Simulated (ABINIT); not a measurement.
# Completion of the band sum in GW: MgO (Fm-3m), part 2 of 2

Can a closure trick stand in for empty bands in GW on MgO (Fm-3m)?

ABINIT 10.8.3.22 (patched build); PBE and many-body steps on it, plane waves. Known limits of the many-body steps: not at the basis limit; coarse k mesh.

So far. Step 4 (33 bands): The gap on the mesh goes from 4.89 eV to 7.01 eV, a correction of +2.11 eV. Step 6 (16 bands): Against G0W0 in ABINIT (4×4×4 mesh, 33 bands, screening to 152.4 eV, Godby-Needs plasmon pole), the gap moves by +0.165 eV.

### 7. Screening, 4×4×4 mesh, 16 bands, screening to 152.4 eV

This step: RPA screening on PBE, plane waves, norm-conserving pseudopotentials.

run.abi

```
acell 3*1.0 Angstrom
rprim 
  -0.000000000000 2.097001392700 2.097001392700
  2.097001392700 -0.000000000000 2.097001392700
  2.097001392700 2.097001392700 -0.000000000000
ntypat 2
znucl 12 8
natom 2
typat 1 2
xred 
  0.000000000000 0.000000000000 0.000000000000
  0.500000000000 0.500000000000 0.500000000000
pp_dirpath "pseudos"
pseudos "Mg.upf, O.upf"
ecut 38
ngkpt 4 4 4
nshiftk 1
shiftk 0 0 0
kptopt 1
chksymbreak 0
istwfk *1
occopt 1
irdwfk 1
optdriver 3
nband 16
ecuteps 5.6
inclvkb 2
awtr 1
symchi 1
gwcomp 1
gwencomp 3
indata_prefix "in"
outdata_prefix "out"
tmpdata_prefix "tmp"
```

Run with:

```bash
$ abinit run.abi > log
```

Numbers of over 12 decimals in the logs are rounded to 6 here.

The log of the run:

```text
.Version 10.8.3.22 of ABINIT. v10.8.2 released Aug 2026.

 Symmetries : space group Fm -3 m (#225); Bravais cF (face-center cubic)
[... echo of the input left out ...]
== DATASET  1 ==================================================================
-   mpi_nproc: 1, omp_nthreads: -1 (-1 if OMP is not activated)

--- !DatasetInfo
iteration_state: {dtset: 1, }
dimensions: {natom: 2, nkpt: 8, mband: 16, nsppol: 1, nspinor: 1, nspden: 1, mpw: 1411, }
cutoff_energies: {ecut:  38.0, pawecutdg:  -1.0, }
[...]
--------------------------------------------------------------------------------
[... chi0 elements left out ...]
 For q-point:  0.000010 0.000020 0.000030
  dielectric constant =   3.1412
  dielectric constant without local fields =   3.3008

  Average fulfillment of the sum rule on Im[epsilon] for q-point    1 :    126.53  [%]
[... wings left out ...]
  q-point number  2        q = ( 0.250000, 0.000000, 0.000000) [r.l.u.]
--------------------------------------------------------------------------------
[... chi0 elements left out ...]
  Average fulfillment of the sum rule on Im[epsilon] for q-point    2 :    134.15  [%]

 [... 6 further q-points ...]
```

Wall time 8.1 s (1 MPI rank of Arm Neoverse V1, shared host); peak memory 0.11 GiB.

Numbers from this step:

```
ε∞ with local fields, on this mesh, along the program's q direction : 3.141
the same without local fields                                       : 3.301
plasma frequency                                                    : 34.59 eV
plane waves in the screening matrix                                 : 65
```

### 8. 16 bands, completed

This step: G0W0 on PBE, plane waves, norm-conserving pseudopotentials.

Edit run.abi of step 7 so:

```diff
@@ -23,8 +23,15 @@
 irdwfk 1
-optdriver 3
+optdriver 4
 nband 16
+gwcalctyp 0
+ecutsigx 38
+symsigma 1
+nkptgw 1
+kptgw 
+  0.0000000000 0.0000000000 0.0000000000
+bdgw 
+  6 12
 ecuteps 5.6
-inclvkb 2
-awtr 1
-symchi 1
+irdscr 1
+ppmodel 1
 gwcomp 1
```

Run with:

```bash
$ abinit run.abi > log
```

The log of the run:

```text
.Version 10.8.3.22 of ABINIT. v10.8.2 released Aug 2026.

 Symmetries : space group Fm -3 m (#225); Bravais cF (face-center cubic)
[... echo of the input left out ...]
== DATASET  1 ==================================================================
-   mpi_nproc: 1, omp_nthreads: -1 (-1 if OMP is not activated)

--- !DatasetInfo
iteration_state: {dtset: 1, }
dimensions: {natom: 2, nkpt: 8, mband: 16, nsppol: 1, nspinor: 1, nspden: 1, mpw: 1411, }
cutoff_energies: {ecut:  38.0, pawecutdg:  -1.0, }
[...]
10  20.877  -9.636  -3.703  -4.036   0.875  -0.142  -7.975   1.661  22.538
       11  20.877  -9.636  -3.703  -4.036   0.875  -0.142  -7.975   1.661  22.538
       12  20.877  -9.636  -3.703  -4.036   0.875  -0.142  -7.975   1.661  22.538

== END DATASET(S) ==============================================================
================================================================================

 -outvars: echo values of variables after computation  --------
           etotal      0.0000000000E+00
            nband          16
             nkpt           8
          spgroup         225
 [... the other variables as echoed above ...]

 Calculation completed.
```

Wall time 2.1 s (1 MPI rank); peak memory 0.11 GiB.

Numbers from this step:

* G0W0 gap on the points computed: 7.164 eV
* starting gap on the mesh: 4.895 eV
* k of the valence top: 0, 0, 0
* k of the conduction bottom: 0, 0, 0
* least direct G0W0 gap on the computed points: 7.164 eV

Against G0W0 in ABINIT (4×4×4 mesh, 33 bands, screening to 152.4 eV, Godby-Needs plasmon pole), the gap moves by +0.156 eV.

### 9. Screening, 4×4×4 mesh, 17 bands, screening to 152.4 eV

This step: RPA screening on PBE, plane waves, norm-conserving pseudopotentials.

Edit run.abi of step 8 so:

```diff
@@ -23,17 +23,8 @@
 irdwfk 1
-optdriver 4
-nband 16
-gwcalctyp 0
-ecutsigx 38
-symsigma 1
-nkptgw 1
-kptgw 
-  0.0000000000 0.0000000000 0.0000000000
-bdgw 
-  6 12
+optdriver 3
+nband 17
 ecuteps 5.6
-irdscr 1
-ppmodel 1
-gwcomp 1
-gwencomp 3
+inclvkb 2
+awtr 1
+symchi 1
 indata_prefix "in"
```

Run with:

```bash
$ abinit run.abi > log
```

The log of the run:

```text
.Version 10.8.3.22 of ABINIT. v10.8.2 released Aug 2026.

 Symmetries : space group Fm -3 m (#225); Bravais cF (face-center cubic)
[... echo of the input left out ...]
== DATASET  1 ==================================================================
-   mpi_nproc: 1, omp_nthreads: -1 (-1 if OMP is not activated)

--- !DatasetInfo
iteration_state: {dtset: 1, }
dimensions: {natom: 2, nkpt: 8, mband: 17, nsppol: 1, nspinor: 1, nspden: 1, mpw: 1411, }
cutoff_energies: {ecut:  38.0, pawecutdg:  -1.0, }
[...]
--------------------------------------------------------------------------------
[... chi0 elements left out ...]
 For q-point:  0.000010 0.000020 0.000030
  dielectric constant =   3.1455
  dielectric constant without local fields =   3.3211

  Average fulfillment of the sum rule on Im[epsilon] for q-point    1 :     13.03  [%]
[... wings left out ...]
  q-point number  2        q = ( 0.250000, 0.000000, 0.000000) [r.l.u.]
--------------------------------------------------------------------------------
[... chi0 elements left out ...]
  Average fulfillment of the sum rule on Im[epsilon] for q-point    2 :     33.39  [%]

 [... 6 further q-points ...]
```

Run time: 3.8 s. Hardware: 1 MPI rank; peak memory 0.09 GiB.

This step gave:

```yaml
eps_infinity_with_local_fields_on_this_mesh_along_the_program_s_q_direction: 3.146
the_same_without_local_fields: 3.321
plasma_frequency: 34.59 eV
plane_waves_in_the_screening_matrix: 65
```

### 10. 17 bands

This step: G0W0 on PBE, plane waves, norm-conserving pseudopotentials.

Edit run.abi of step 9 so:

```diff
@@ -23,8 +23,15 @@
 irdwfk 1
-optdriver 3
+optdriver 4
 nband 17
+gwcalctyp 0
+ecutsigx 38
+symsigma 1
+nkptgw 1
+kptgw 
+  0.0000000000 0.0000000000 0.0000000000
+bdgw 
+  6 12
 ecuteps 5.6
-inclvkb 2
-awtr 1
-symchi 1
+irdscr 1
+ppmodel 1
 indata_prefix "in"
```

Run with:

```bash
$ abinit run.abi > log
```

The log of the run:

```text
.Version 10.8.3.22 of ABINIT. v10.8.2 released Aug 2026.

 Symmetries : space group Fm -3 m (#225); Bravais cF (face-center cubic)
[... echo of the input left out ...]
== DATASET  1 ==================================================================
-   mpi_nproc: 1, omp_nthreads: -1 (-1 if OMP is not activated)

--- !DatasetInfo
iteration_state: {dtset: 1, }
dimensions: {natom: 2, nkpt: 8, mband: 17, nsppol: 1, nspinor: 1, nspden: 1, mpw: 1411, }
cutoff_energies: {ecut:  38.0, pawecutdg:  -1.0, }
[...]
10  20.877  -9.636  -3.703  -3.338   0.869  -0.150  -7.380   2.257  23.134
       11  20.877  -9.636  -3.703  -3.338   0.869  -0.150  -7.380   2.257  23.134
       12  20.877  -9.636  -3.703  -3.338   0.869  -0.150  -7.380   2.257  23.134

== END DATASET(S) ==============================================================
================================================================================

 -outvars: echo values of variables after computation  --------
           etotal      0.0000000000E+00
            nband          17
             nkpt           8
          spgroup         225
 [... the other variables as echoed above ...]

 Calculation completed.
```

It took 2.1 s on 1 MPI rank; peak memory 0.11 GiB.

Numbers from this step:

```yaml
g0w0_gap_on_the_points_computed: 7.155 eV
starting_gap_on_the_mesh: 4.895 eV
k_of_the_valence_top: 0, 0, 0
k_of_the_conduction_bottom: 0, 0, 0
least_direct_g0w0_gap_on_the_computed_points: 7.155 eV
```

Against G0W0 in ABINIT (4×4×4 mesh, 33 bands, screening to 152.4 eV, Godby-Needs plasmon pole), the gap moves by +0.147 eV.

### 11. Screening, 4×4×4 mesh, 17 bands, screening to 152.4 eV

This step: RPA screening on PBE, plane waves, norm-conserving pseudopotentials.

Edit run.abi of step 10 so:

```diff
@@ -23,15 +23,10 @@
 irdwfk 1
-optdriver 4
+optdriver 3
 nband 17
-gwcalctyp 0
-ecutsigx 38
-symsigma 1
-nkptgw 1
-kptgw 
-  0.0000000000 0.0000000000 0.0000000000
-bdgw 
-  6 12
 ecuteps 5.6
-irdscr 1
-ppmodel 1
+inclvkb 2
+awtr 1
+symchi 1
+gwcomp 1
+gwencomp 3
 indata_prefix "in"
```

Run with:

```bash
$ abinit run.abi > log
```

The log of the run:

```text
.Version 10.8.3.22 of ABINIT. v10.8.2 released Aug 2026.

 Symmetries : space group Fm -3 m (#225); Bravais cF (face-center cubic)
[... echo of the input left out ...]
== DATASET  1 ==================================================================
-   mpi_nproc: 1, omp_nthreads: -1 (-1 if OMP is not activated)

--- !DatasetInfo
iteration_state: {dtset: 1, }
dimensions: {natom: 2, nkpt: 8, mband: 17, nsppol: 1, nspinor: 1, nspden: 1, mpw: 1411, }
cutoff_energies: {ecut:  38.0, pawecutdg:  -1.0, }
[...]
--------------------------------------------------------------------------------
[... chi0 elements left out ...]
 For q-point:  0.000010 0.000020 0.000030
  dielectric constant =   3.1539
  dielectric constant without local fields =   3.3211

  Average fulfillment of the sum rule on Im[epsilon] for q-point    1 :    124.30  [%]
[... wings left out ...]
  q-point number  2        q = ( 0.250000, 0.000000, 0.000000) [r.l.u.]
--------------------------------------------------------------------------------
[... chi0 elements left out ...]
  Average fulfillment of the sum rule on Im[epsilon] for q-point    2 :    129.61  [%]

 [... 6 further q-points ...]
```

Wall time 8.3 s (1 MPI rank); peak memory 0.11 GiB.

This step gave:

```
ε∞ with local fields, on this mesh, along the program's q direction : 3.154
the same without local fields                                       : 3.321
plasma frequency                                                    : 34.59 eV
plane waves in the screening matrix                                 : 65
```

### 12. 17 bands, completed

This step: G0W0 on PBE, plane waves, norm-conserving pseudopotentials.

Edit run.abi of step 11 so:

```diff
@@ -23,8 +23,15 @@
 irdwfk 1
-optdriver 3
+optdriver 4
 nband 17
+gwcalctyp 0
+ecutsigx 38
+symsigma 1
+nkptgw 1
+kptgw 
+  0.0000000000 0.0000000000 0.0000000000
+bdgw 
+  6 12
 ecuteps 5.6
-inclvkb 2
-awtr 1
-symchi 1
+irdscr 1
+ppmodel 1
 gwcomp 1
```

Run with:

```bash
$ abinit run.abi > log
```

The log of the run:

```text
.Version 10.8.3.22 of ABINIT. v10.8.2 released Aug 2026.

 Symmetries : space group Fm -3 m (#225); Bravais cF (face-center cubic)
[... echo of the input left out ...]
== DATASET  1 ==================================================================
-   mpi_nproc: 1, omp_nthreads: -1 (-1 if OMP is not activated)

--- !DatasetInfo
iteration_state: {dtset: 1, }
dimensions: {natom: 2, nkpt: 8, mband: 17, nsppol: 1, nspinor: 1, nspden: 1, mpw: 1411, }
cutoff_energies: {ecut:  38.0, pawecutdg:  -1.0, }
[...]
10  20.877  -9.636  -3.703  -4.090   0.869  -0.150  -8.034   1.603  22.480
       11  20.877  -9.636  -3.703  -4.090   0.869  -0.150  -8.034   1.603  22.480
       12  20.877  -9.636  -3.703  -4.090   0.869  -0.150  -8.034   1.603  22.480

== END DATASET(S) ==============================================================
================================================================================

 -outvars: echo values of variables after computation  --------
           etotal      0.0000000000E+00
            nband          17
             nkpt           8
          spgroup         225
 [... the other variables as echoed above ...]

 Calculation completed.
```

Elapsed: 2.2 s, on 1 MPI rank; peak memory 0.11 GiB.

This step gave:

| Property | Result |
| --- | --- |
| G0W0 gap on the points computed | 7.154 eV |
| starting gap on the mesh | 4.895 eV |
| k of the valence top | 0, 0, 0 |
| k of the conduction bottom | 0, 0, 0 |
| least direct G0W0 gap on the computed points | 7.154 eV |

Against G0W0 in ABINIT (4×4×4 mesh, 33 bands, screening to 152.4 eV, Godby-Needs plasmon pole), the gap moves by +0.146 eV.

### 13. Side by side

Times are wall times on 1 MPI rank of Arm Neoverse V1, shared host, good to a factor of about two. A run's time includes the screening step that it read.

```
                run   mesh  bands  screening cutoff (eV)  DFT gap (eV)  gap on the mesh (eV)  direct (eV)  ε∞ used   time
           33 bands  4×4×4     33                  152.4         4.895                 7.008        7.008     3.19   10 s
           16 bands  4×4×4     16                  152.4         4.895                 7.173        7.173     3.13  5.7 s
16 bands, completed  4×4×4     16                  152.4         4.895                 7.164        7.164     3.14   10 s
           17 bands  4×4×4     17                  152.4         4.895                 7.155        7.155     3.15  5.9 s
17 bands, completed  4×4×4     17                  152.4         4.895                 7.154        7.154     3.15   11 s
```

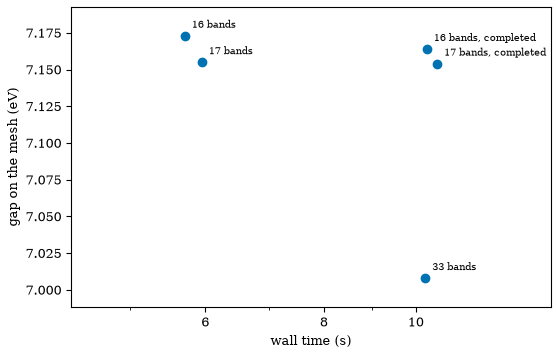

Result against wall time.

### 14. Outcome

```
33 bands            : 7.008 eV
16 bands            : 7.173 eV
16 bands, completed : 7.164 eV
17 bands            : 7.155 eV
17 bands, completed : 7.154 eV
```

16 bands: +0.165 eV against 33 bands. 16 bands, completed: +0.156 eV against 33 bands. 17 bands: +0.147 eV against 33 bands. 17 bands, completed: +0.146 eV against 33 bands. The row with most bands is itself short of the limit, so it is no exact reference, and agreement of a truncated run with it can be a cancellation between the edges. In the G0W0 runs levels were corrected at 1 k point alone, so a gap called «on the mesh» is the least over those, and an edge elsewhere would be missed. The 4×4×4 mesh is coarse for this cell, which bears on the long-range parts of exchange and screening.

[Paths, hosts, dates, memory and timing lines, banners, echoed tables and standing remarks are left out of the program output.]

[Logs are printed without paths, hosts, clocks, repeated set-up lines and the standing remarks that a program may print on its own settings, such as how far it seeks lower states.]

[Runs of the session that timed out or met a known fault of the program may be left out.]

[Hosts, paths, dates, database ids (printed as entryN), source tags and the programs' standing remarks are cut or masked in the printed files.]

[G0W0 gaps are taken among the corrected bands and points alone; a level outside them can change the order at an edge.]

[Where the unnamed code stands beside ABINIT at settings called matched, ABINIT's density can come from a denser mesh and the files from another edition; pairs whose starting gaps differed by over 0.03 eV were left out, so agreement reads better than it is.]
